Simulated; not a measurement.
# Run report: Zr, geometry relaxation (part 1 of 2)

Zr (2 atoms in the cell), computed with DFT PBEsol, scalar-relativistic, plane waves, PAW, spin-polarised.

The structure derives from an entry of the Crystallography Open Database. It belongs to a series of runs on one base structure; here: zigzag chain of atoms. Figures and captions count atoms from 1; the log counts them from 0 in places.

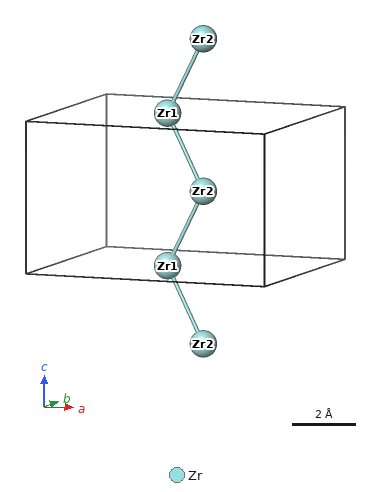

Figure 1. The starting structure (ball-and-stick view of the cell of the calculation, with the vacuum cut short, seen slightly off an axis; bonded neighbours outside the cell are drawn too; atoms are numbered from 1 in the order of the input). Near neighbours in the crystal (not all of them lie inside the picture): Zr has 2 Zr at 2.76 Å.

**Input**
```yaml
crystal:
  lattice:
    - [10.2, 0.0, 0.0]
    - [0.0, 9.3, 0.0]
    - [0.0, 0.0, 4.9399031864]
  atoms:
    - { symbol: Zr, position: [0.4394619708, 0.5, 0.0], spin: 1.5 }
    - { symbol: Zr, position: [0.5605380292, 0.5, 0.5], spin: 1.5 }
basis:
  ecutwfc: 420
kpoints:
  mp_grid: { grid: [1, 1, 13] }
hamiltonian:
  xc: pbesol
scf:
  occupations: { method: gaussian, width: 0.05 }
output:
  forces: true
  stress: true
  eigenvalues: true
  populations: true
  write_density: true
  write_potential: true
  elf: true
  volumetric_format: npy
magnetization:
  spin_polarized: true
relax:
  adjacent_minimum: "off"
  f_tol: 0.01
  max_steps: 45
  cell: { fix: [a, b, alpha, beta, gamma], stress_tol: 0.03 }
```

Run on 2 threads of Intel Xeon @ 2.50GHz (Skylake/Cascade Lake), 32 GiB of memory available, shared host.

Launched with:
```bash
dft run input.yaml --threads 2 --pin off --max-ram 5120MiB --backend cpu --events-out ev --progress --plain --runs-dir out
```

**Log**
```
Engine: dft, x86_64-unknown-linux-gnu
Pseudopotentials: kind: paw
Pseudopotential: Zr, paw, valence charge 12, recommended cutoff 420 eV (normal), Zr.paw
Functional definition: PBEsol
  exchange = pbesol_x
  correlation = pbesol_c
Crystal: 2 atoms, lattice volume = 468.599 Å³
Basis set: ecut = 420 eV, 9189 PW (Γ), exchange–correlation on 144×128×72 points (8 copies of the dense FFT grid, shifted against one another)
Bands: 18, of which v1, the nominal top of the filled ones, is band 12 counted from 1 (11 counted from 0)
Symmetry: 8 space group operations
Space group: Pmma (ITA 51), of the structure as read, at distance tolerance 7.8e-5 Å
Magnetic group: BNS 51.289 (UNI 387), of the structure as read, at distance tolerance 7.8e-5 Å
k-points: 7 of 13
Non-local potential: Zr, projectors of the file, l = 0: 3, l = 1: 2, l = 2: 2, l = 3: 2
PAW form: soft (Blöchl's): semilocal exchange-correlation on the pseudo side does not see the compensation charge
PAW frozen core: Zr, regenerated for the run's functional, and the local potential with it (the file was generated under x = pbe(κ = 0.804, μ = 0.2195149727645171), c = pbe(β = 0.06672455060314922))
PAW one-centre angular grid: Zr, 590 points (default); XC on 64 Gauss nodes
Initial density: superposition of atomic densities (neutral atoms: chi_scale 0, normalization atom)
Starting moments: Σ|m| = 3 μB on 2 of 2 sites
Initial wavefunctions: pseudopotential atomic-orbital guess
Functional: x = pbesol(κ = 0.804, μ = 0.12345679012345678), c = pbesol(β = 0.046)
SCF iter   1: F=—  HF=-8249.173668 eV  |F-HF|=—  |Δ(HF+E_count)|=         —  Δρ=1.22e-2 (↑1.08e-2 ↓1.22e-2)  dr2=5.86e0  dr2_m=9.83e-2  M=2.319 μB ∫|m|=2.319 μB  β_m=0.30  ethr=3.10e-3  ⟨swp⟩=6.4  Hψ=1254  notcnv=0
Mixer restart at iter 1: flushing history
preconditioner: auto → LDOS  [metal: Δε(μ)=0.003 eV  Ē_g=2.295 eV  σ=0.050 eV  W_gap=0.04  n_scr=38 (ndim 8)  ℏωp=4.9 eV  f_vac=0.637  D(μ)=12.07/eV (n_scr^D=78)]
spin=Collinear: LDOS preconditioning applied to the charge; magnetization (m = ρ↑ − ρ↓) channel mixes plain (no charge-response kernel on spin).
SCF iter   2: F=—  HF=-8248.985670 eV  |F-HF|=—  |Δ(HF+E_count)|=   1.88e-1  Δρ=9.28e-3 (↑7.08e-3 ↓9.28e-3)  dr2=2.93e0  dr2_m=8.11e-2  M=2.038 μB ∫|m|=2.038 μB  β_m=0.62  ethr=3.10e-3  ⟨swp⟩=2.3  Hψ=492  notcnv=0  defer=11
SCF iter   3: F=—  HF=-8249.039254 eV  |F-HF|=—  |Δ(HF+E_count)|=   5.36e-2  Δρ=2.69e-3 (↑1.91e-3 ↓2.69e-3)  dr2=1.57e-1  dr2_m=1.17e-2  M=1.458 μB ∫|m|=1.474 μB  β_m=0.73  ethr=3.10e-3  ⟨swp⟩=3.6  Hψ=636  notcnv=0  defer=12
SCF iter   4: F=—  HF=-8249.112611 eV  |F-HF|=—  |Δ(HF+E_count)|=         —  Δρ=1.09e-3 (↑1.09e-3 ↓1.04e-3)  dr2=9.11e-3  dr2_m=3.72e-3  M=1.143 μB ∫|m|=1.176 μB  β_m=0.73  ethr=6.54e-4  ⟨swp⟩=2.5  Hψ=431  notcnv=0  defer=14
SCF iter   5: F=—  HF=-8249.119991 eV  |F-HF|=—  |Δ(HF+E_count)|=   7.38e-3  Δρ=5.62e-4 (↑5.62e-4 ↓5.42e-4)  dr2=1.61e-3  dr2_m=1.09e-3  M=1.044 μB ∫|m|=1.084 μB  β_m=0.87  ethr=3.79e-5  ⟨swp⟩=2.2  Hψ=400  notcnv=0  defer=13
SCF iter   6: F=—  HF=-8249.125445 eV  |F-HF|=—  |Δ(HF+E_count)|=   5.45e-3  Δρ=3.72e-4 (↑3.04e-4 ↓3.72e-4)  dr2=1.07e-4  dr2_m=4.70e-4  M=0.880 μB ∫|m|=0.933 μB  β_m=0.93  ethr=6.71e-6  ⟨swp⟩=2.1  Hψ=452  notcnv=0  defer=13
SCF iter   7: F=—  HF=-8249.127090 eV  |F-HF|=—  |Δ(HF+E_count)|=   1.64e-3  Δρ=1.60e-4 (↑1.30e-4 ↓1.60e-4)  dr2=4.20e-5  dr2_m=7.52e-5  M=0.813 μB ∫|m|=0.872 μB  β_m=0.97  ethr=4.46e-7  ⟨swp⟩=2.7  Hψ=438  notcnv=0  defer=13
SCF iter   8: F=—  HF=-8249.127596 eV  |F-HF|=—  |Δ(HF+E_count)|=   5.06e-4  Δρ=3.29e-5 (↑3.22e-5 ↓3.29e-5)  dr2=5.57e-6  dr2_m=3.39e-6  M=0.786 μB ∫|m|=0.846 μB  β_m=0.98  ethr=1.75e-7  ⟨swp⟩=2.5  Hψ=455  notcnv=0  defer=13
SCF iter   9: F=—  HF=-8249.127620 eV  |F-HF|=—  |Δ(HF+E_count)|=   2.34e-5  Δρ=1.18e-5 (↑1.18e-5 ↓1.09e-5)  dr2=1.65e-6  dr2_m=2.30e-7  M=0.783 μB ∫|m|=0.842 μB  β_m=0.98  ethr=2.32e-8  ⟨swp⟩=2.0  Hψ=401  notcnv=0  defer=13
SCF iter  10: F=—  HF=-8249.127621 eV  |F-HF|=—  |Δ(HF+E_count)|=   1.92e-6  Δρ=7.37e-6 (↑7.37e-6 ↓6.59e-6)  dr2=2.40e-7  dr2_m=1.56e-7  M=0.781 μB ∫|m|=0.840 μB  β_m=0.87  ethr=6.87e-9  ⟨swp⟩=2.0  Hψ=394  notcnv=0  defer=13
SCF iter  11: F=—  HF=-8249.127622 eV  |F-HF|=—  |Δ(HF+E_count)|=   1.00e-7  Δρ=2.50e-6 (↑2.23e-6 ↓2.50e-6)  dr2=1.35e-8  dr2_m=2.08e-8  M=0.782 μB ∫|m|=0.840 μB  β_m=0.94  ethr=9.99e-10  ⟨swp⟩=2.0  Hψ=390  notcnv=0  defer=13
SCF iter  12: F=—  HF=-8249.127622 eV  |F-HF|=—  |Δ(HF+E_count)|=   7.86e-8  Δρ=6.41e-7 (↑5.58e-7 ↓6.41e-7)  dr2=1.45e-9  dr2_m=1.30e-9  M=0.782 μB ∫|m|=0.840 μB  β_m=0.92  ethr=5.62e-11  ⟨swp⟩=2.5  Hψ=469  notcnv=0  defer=13
SCF iter  13: F=—  HF=-8249.127622 eV  |F-HF|=—  |Δ(HF+E_count)|=   3.56e-9  Δρ=2.19e-7 (↑1.72e-7 ↓2.19e-7)  dr2=1.50e-10  dr2_m=1.41e-10  M=0.782 μB ∫|m|=0.840 μB  β_m=0.96  ethr=6.02e-12  ⟨swp⟩=2.0  Hψ=380  notcnv=0  defer=13
SCF iter  14: F=-8249.127622 eV  HF=-8249.127622 eV  |F-HF|=2.55e-11  |Δ(HF+E_count)|=  5.55e-10  Δρ=6.89e-8 (↑5.88e-8 ↓6.89e-8)  dr2=1.89e-11  dr2_m=1.40e-11  M=0.782 μB ∫|m|=0.840 μB  ethr=1.00e-12  ⟨swp⟩=9.2  Hψ=1476  notcnv=0
SCF 1 converged in 14 iterations: F = -8249.127622 eV  dr2 = 1.89e-11
  greatest PAW one-centre occupation: 0.997 electrons in one spin orbital (limit 2), on the Zr atom at site 1 (counted from 0), in its partial waves of l = 0
relax step   1: F+E_penalty+E_count = -8249.12762165 eV  Δ(F+E_penalty+E_count) = +0.000e0 eV  max|allowed force component| = 1.305e0 eV/Å  Δτ_max = 0.0000 Å  P = -1.184 GPa  Ω = 468.599 Å³  fix = [a, b, alpha, beta, gamma]  reactions: a -0.580, b -0.047 GPa  (14 SCF iters, dr2 threshold 1.00e-7 eV, accepted)
Crystal: 2 atoms, lattice volume = 453.666 Å³
Basis set: ecut = 420 eV, 8831 PW (Γ), exchange–correlation on 144×128×72 points (8 copies of the dense FFT grid, shifted against one another)
Initial density: handed on by an earlier stage of this run
Starting moments: Σ|m| = 3 μB on 2 of 2 sites; this step starts from the density that it was given
Initial wavefunctions: those handed on with the density
iter 1 solved again at ethr=1.18e-3 eV; its pass at ethr=3.10e-3 eV (dr2=2.83e-1 eV) is discarded
SCF iter   1: F=—  HF=-8249.349873 eV  |F-HF|=—  |Δ(HF+E_count)|=         —  Δρ=7.74e-3 (↑5.42e-3 ↓7.74e-3)  dr2=2.86e-1  dr2_m=1.26e-1  M=0.263 μB ∫|m|=0.424 μB  β_m=0.30  ethr=1.18e-3  ⟨swp⟩=1.0  Hψ=1742  notcnv=0
preconditioner: auto → LDOS  [metal: Δε(μ)=0.014 eV  Ē_g=2.111 eV  σ=0.050 eV  W_gap=0.16  n_scr=38 (ndim 8)  ℏωp=4.9 eV  f_vac=0.699  D(μ)=4.76/eV (n_scr^D=14)]
spin=Collinear: LDOS preconditioning applied to the charge; magnetization (m = ρ↑ − ρ↓) channel mixes plain (no charge-response kernel on spin).
SCF iter   2: F=—  HF=-8249.444849 eV  |F-HF|=—  |Δ(HF+E_count)|=   9.50e-2  Δρ=5.14e-3 (↑4.07e-3 ↓5.14e-3)  dr2=8.51e-2  dr2_m=6.88e-2  M=0.229 μB ∫|m|=0.376 μB  β_m=0.53  ethr=1.18e-3  ⟨swp⟩=2.1  Hψ=360  notcnv=0
SCF iter   3: F=—  HF=-8249.549770 eV  |F-HF|=—  |Δ(HF+E_count)|=   1.05e-1  Δρ=1.26e-3 (↑1.26e-3 ↓1.09e-3)  dr2=6.13e-3  dr2_m=5.09e-3  M=0.164 μB ∫|m|=0.271 μB  β_m=0.75  ethr=3.54e-4  ⟨swp⟩=2.9  Hψ=497  notcnv=0
SCF iter   4: F=—  HF=-8249.557189 eV  |F-HF|=—  |Δ(HF+E_count)|=   7.42e-3  Δρ=3.03e-4 (↑3.03e-4 ↓2.29e-4)  dr2=7.88e-4  dr2_m=1.76e-4  M=0.130 μB ∫|m|=0.197 μB  β_m=0.77  ethr=2.56e-5  ⟨swp⟩=2.0  Hψ=512  notcnv=0  defer=7
SCF iter   5: F=—  HF=-8249.557939 eV  |F-HF|=—  |Δ(HF+E_count)|=   7.49e-4  Δρ=1.45e-4 (↑1.45e-4 ↓1.29e-4)  dr2=6.40e-5  dr2_m=6.46e-5  M=0.119 μB ∫|m|=0.164 μB  β_m=0.88  ethr=3.28e-6  ⟨swp⟩=2.0  Hψ=392  notcnv=0  defer=7
SCF iter   6: F=—  HF=-8249.558450 eV  |F-HF|=—  |Δ(HF+E_count)|=   5.11e-4  Δρ=8.18e-5 (↑7.52e-5 ↓8.18e-5)  dr2=4.25e-6  dr2_m=2.49e-5  M=0.109 μB ∫|m|=0.133 μB  β_m=0.94  ethr=2.67e-7  ⟨swp⟩=2.0  Hψ=401  notcnv=0  defer=7
SCF iter   7: F=—  HF=-8249.558675 eV  |F-HF|=—  |Δ(HF+E_count)|=   2.25e-4  Δρ=4.34e-5 (↑4.34e-5 ↓4.24e-5)  dr2=1.61e-6  dr2_m=7.43e-6  M=0.099 μB ∫|m|=0.108 μB  β_m=0.97  ethr=1.77e-8  ⟨swp⟩=3.0  Hψ=488  notcnv=0  defer=7
SCF iter   8: F=—  HF=-8249.558753 eV  |F-HF|=—  |Δ(HF+E_count)|=   7.82e-5  Δρ=2.49e-5 (↑1.64e-5 ↓2.49e-5)  dr2=2.05e-6  dr2_m=1.55e-6  M=0.087 μB ∫|m|=0.089 μB  β_m=0.99  ethr=6.72e-9  ⟨swp⟩=3.0  Hψ=481  notcnv=0  defer=7
SCF iter   9: F=—  HF=-8249.558761 eV  |F-HF|=—  |Δ(HF+E_count)|=   7.47e-6  Δρ=1.71e-5 (↑1.53e-5 ↓1.71e-5)  dr2=2.20e-7  dr2_m=1.07e-6  M=0.079 μB ∫|m|=0.080 μB  β_m=0.99  ethr=6.72e-9  ⟨swp⟩=2.5  Hψ=435  notcnv=0  defer=7
SCF iter  10: F=—  HF=-8249.558763 eV  |F-HF|=—  |Δ(HF+E_count)|=   2.53e-6  Δρ=9.13e-6 (↑9.04e-6 ↓9.13e-6)  dr2=1.36e-8  dr2_m=3.40e-7  M=0.074 μB ∫|m|=0.075 μB  β_m=1.00  ethr=8.33e-10  ⟨swp⟩=10.1  Hψ=1764  notcnv=0
iter 11 did not close the SCF: its close was put off for a magnetic moment that had not settled (scf_convergence_deferred on its scf_iter line)
SCF iter  11: F=-8249.558769 eV  HF=-8249.558768 eV  |F-HF|=1.71e-7  |Δ(HF+E_count)|=   5.18e-6  Δρ=5.41e-6 (↑4.97e-6 ↓5.41e-6)  dr2=5.71e-8  dr2_m=1.03e-7  M=0.060 μB ∫|m|=0.061 μB  β_m=1.00  ethr=5.69e-11  ⟨swp⟩=11.9  Hψ=1912  notcnv=0
iter 12 did not close the SCF: its close was put off for a magnetic moment that had not settled (scf_convergence_deferred on its scf_iter line)
SCF iter  12: F=-8249.558771 eV  HF=-8249.558771 eV  |F-HF|=9.00e-9  |Δ(HF+E_count)|=   2.97e-6  Δρ=2.84e-6 (↑2.71e-6 ↓2.84e-6)  dr2=5.59e-8  dr2_m=1.86e-8  M=0.044 μB ∫|m|=0.045 μB  β_m=0.95  ethr=5.69e-11  ⟨swp⟩=6.9  Hψ=1795  notcnv=0
iter 13 did not close the SCF: its close was put off for a magnetic moment that had not settled (scf_convergence_deferred on its scf_iter line)
SCF iter  13: F=-8249.558772 eV  HF=-8249.558772 eV  |F-HF|=8.14e-9  |Δ(HF+E_count)|=   8.87e-7  Δρ=1.76e-6 (↑1.76e-6 ↓1.34e-6)  dr2=1.18e-8  dr2_m=7.13e-9  M=0.034 μB ∫|m|=0.034 μB  β_m=0.97  ethr=5.69e-11  ⟨swp⟩=6.7  Hψ=1691  notcnv=0
iter 14 did not close the SCF: its close was put off for a magnetic moment that had not settled (scf_convergence_deferred on its scf_iter line)
SCF iter  14: F=-8249.558773 eV  HF=-8249.558773 eV  |F-HF|=2.58e-9  |Δ(HF+E_count)|=   3.98e-7  Δρ=1.17e-6 (↑1.17e-6 ↓8.23e-7)  dr2=8.53e-9  dr2_m=2.86e-9  M=0.025 μB ∫|m|=0.026 μB  β_m=0.99  ethr=4.93e-11  ⟨swp⟩=6.3  Hψ=1684  notcnv=0
iter 15 did not close the SCF: its close was put off for a magnetic moment that had not settled (scf_convergence_deferred on its scf_iter line)
SCF iter  15: F=-8249.558773 eV  HF=-8249.558773 eV  |F-HF|=1.71e-9  |Δ(HF+E_count)|=   2.17e-7  Δρ=6.28e-7 (↑6.28e-7 ↓5.56e-7)  dr2=3.88e-9  dr2_m=4.95e-10  M=0.017 μB ∫|m|=0.017 μB  β_m=0.83  ethr=3.56e-11  ⟨swp⟩=6.3  Hψ=1684  notcnv=0
iter 16 did not close the SCF: its close was put off for a magnetic moment that had not settled (scf_convergence_deferred on its scf_iter line)
SCF iter  16: F=-8249.558773 eV  HF=-8249.558773 eV  |F-HF|=4.24e-10  |Δ(HF+E_count)|=   5.66e-8  Δρ=2.50e-7 (↑2.50e-7 ↓2.38e-7)  dr2=5.38e-10  dr2_m=1.65e-10  M=0.012 μB ∫|m|=0.013 μB  β_m=0.92  ethr=1.62e-11  ⟨swp⟩=5.0  Hψ=1488  notcnv=0
iter 17 did not close the SCF: its close was put off for a magnetic moment that had not settled (scf_convergence_deferred on its scf_iter line)
SCF iter  17: F=-8249.558773 eV  HF=-8249.558773 eV  |F-HF|=1.71e-10  |Δ(HF+E_count)|=   4.02e-8  Δρ=1.68e-7 (↑1.38e-7 ↓1.68e-7)  dr2=1.83e-10  dr2_m=5.81e-11  M=0.008 μB ∫|m|=0.008 μB  β_m=0.59  ethr=2.24e-12  ⟨swp⟩=5.5  Hψ=1558  notcnv=0
SCF iter  18: F=-8249.558773 eV  HF=-8249.558773 eV  |F-HF|=6.18e-11  |Δ(HF+E_count)|=   2.08e-8  Δρ=1.17e-7 (↑6.67e-8 ↓1.17e-7)  dr2=8.85e-11  dr2_m=1.79e-11  M=0.003 μB ∫|m|=0.003 μB  ethr=1.00e-12  ⟨swp⟩=5.0  Hψ=1484  notcnv=0
SCF 2 converged in 18 iterations: F = -8249.558773 eV  dr2 = 8.85e-11
relax step   2: F+E_penalty+E_count = -8249.55877304 eV  Δ(F+E_penalty+E_count) = -4.312e-1 eV  max|allowed force component| = 9.153e-1 eV/Å  Δτ_max = 0.1957 Å  P = -0.405 GPa  Ω = 453.666 Å³  energy of the carried Pulay correction = +9.844e-5 eV  fix = [a, b, alpha, beta, gamma]  reactions: a +0.250, b -0.052 GPa  (18 SCF iters, dr2 threshold 2.00e-7 eV, accepted)
[... from here on the SCF iterations and repeated set-up lines of each step are left out, up to the last step ...]
SCF 3 converged in 13 iterations: F = -8249.809660 eV  dr2 = 1.32e-11
relax step   3: F+E_penalty+E_count = -8249.80966025 eV  Δ(F+E_penalty+E_count) = -2.509e-1 eV  max|allowed force component| = 1.547e-1 eV/Å  Δτ_max = 0.0981 Å  P = -0.561 GPa  Ω = 430.236 Å³  energy of the carried Pulay correction = +2.595e-4 eV  fix = [a, b, alpha, beta, gamma]  reactions: a -0.085, b -0.061 GPa  (13 SCF iters, dr2 threshold 2.00e-7 eV, accepted)
SCF 4 converged in 11 iterations: F = -8249.940672 eV  dr2 = 2.24e-10
relax step   4: F+E_penalty+E_count = -8249.94067232 eV  Δ(F+E_penalty+E_count) = -1.310e-1 eV  max|allowed force component| = 8.900e-1 eV/Å  Δτ_max = 0.0116 Å  P = -0.014 GPa  Ω = 407.344 Å³  energy of the carried Pulay correction = +4.252e-4 eV  fix = [a, b, alpha, beta, gamma]  reactions: a +0.344, b -0.059 GPa  (11 SCF iters, dr2 threshold 2.00e-7 eV, accepted)
SCF 5 converged in 9 iterations: F = -8250.042334 eV  dr2 = 8.40e-10
relax step   5: F+E_penalty+E_count = -8250.04233397 eV  Δ(F+E_penalty+E_count) = -1.017e-1 eV  max|allowed force component| = 3.488e-1 eV/Å  Δτ_max = 0.0898 Å  P = -0.269 GPa  Ω = 384.516 Å³  energy of the carried Pulay correction = +5.993e-4 eV  fix = [a, b, alpha, beta, gamma]  reactions: a -0.219, b -0.053 GPa  (9 SCF iters, dr2 threshold 2.00e-7 eV, accepted)
SCF 6 converged in 10 iterations: F = -8250.093654 eV  dr2 = 2.26e-11
relax step   6: F+E_penalty+E_count = -8250.09365429 eV  Δ(F+E_penalty+E_count) = -5.132e-2 eV  max|allowed force component| = 1.141e-1 eV/Å  Δτ_max = 0.0119 Å  P = -0.324 GPa  Ω = 372.217 Å³  energy of the carried Pulay correction = +6.971e-4 eV  fix = [a, b, alpha, beta, gamma]  reactions: a -0.104, b -0.051 GPa  (10 SCF iters, dr2 threshold 2.00e-7 eV, accepted)
SCF 7 converged in 9 iterations: F = -8250.068023 eV  dr2 = 1.15e-10
relax step   7: F+E_penalty+E_count = -8250.06802260 eV  Δ(F+E_penalty+E_count) = +2.563e-2 eV  max|allowed force component| = 7.112e-1 eV/Å  Δτ_max = 0.0412 Å  P = +0.154 GPa  Ω = 349.534 Å³  energy of the carried Pulay correction = +8.851e-4 eV  fix = [a, b, alpha, beta, gamma]  (9 SCF iters, dr2 threshold 2.00e-7 eV, rejected (line search))
SCF 8 converged in 14 iterations: F = -8250.120887 eV  dr2 = 1.45e-13
relax step   8: F+E_penalty+E_count = -8250.12088676 eV  Δ(F+E_penalty+E_count) = -2.723e-2 eV  max|allowed force component| = 1.260e-1 eV/Å  Δτ_max = 0.0045 Å  P = -0.063 GPa  Ω = 363.345 Å³  energy of the carried Pulay correction = +7.694e-4 eV  fix = [a, b, alpha, beta, gamma]  reactions: a +0.026, b -0.048 GPa  (14 SCF iters, accepted)
SCF 9 converged in 7 iterations: F = -8250.123055 eV  dr2 = 1.80e-9
relax step   9: F+E_penalty+E_count = -8250.12305548 eV  Δ(F+E_penalty+E_count) = -2.169e-3 eV  max|allowed force component| = 4.308e-4 eV/Å  Δτ_max = 0.0069 Å  P = -0.019 GPa  Ω = 360.480 Å³  energy of the carried Pulay correction = +7.931e-4 eV  fix = [a, b, alpha, beta, gamma]  reactions: a -0.045, b -0.048 GPa  (7 SCF iters, dr2 threshold 2.00e-7 eV, accepted)
SCF 10 converged in 7 iterations: F = -8250.123094 eV  dr2 = 2.36e-10
relax step  10: F+E_penalty+E_count = -8250.12309442 eV  Δ(F+E_penalty+E_count) = -3.894e-5 eV  max|allowed force component| = 2.272e-3 eV/Å  Δτ_max = 0.0004 Å  P = -0.031 GPa  Ω = 360.886 Å³  energy of the carried Pulay correction = +7.897e-4 eV  fix = [a, b, alpha, beta, gamma]  reactions: a -0.044, b -0.048 GPa  (7 SCF iters, dr2 threshold 3.14e-9 eV, accepted)
Basis set: ecut = 420 eV, 7045 PW (Γ), exchange–correlation on 144×128×54 points (8 copies of the dense FFT grid, shifted against one another)
Initial wavefunctions: pseudopotential atomic-orbital guess (no wavefunctions were taken with the density)
iter 1 solved again at ethr=1.52e-7 eV; its pass at ethr=3.10e-3 eV (dr2=3.64e-5 eV) is discarded
```
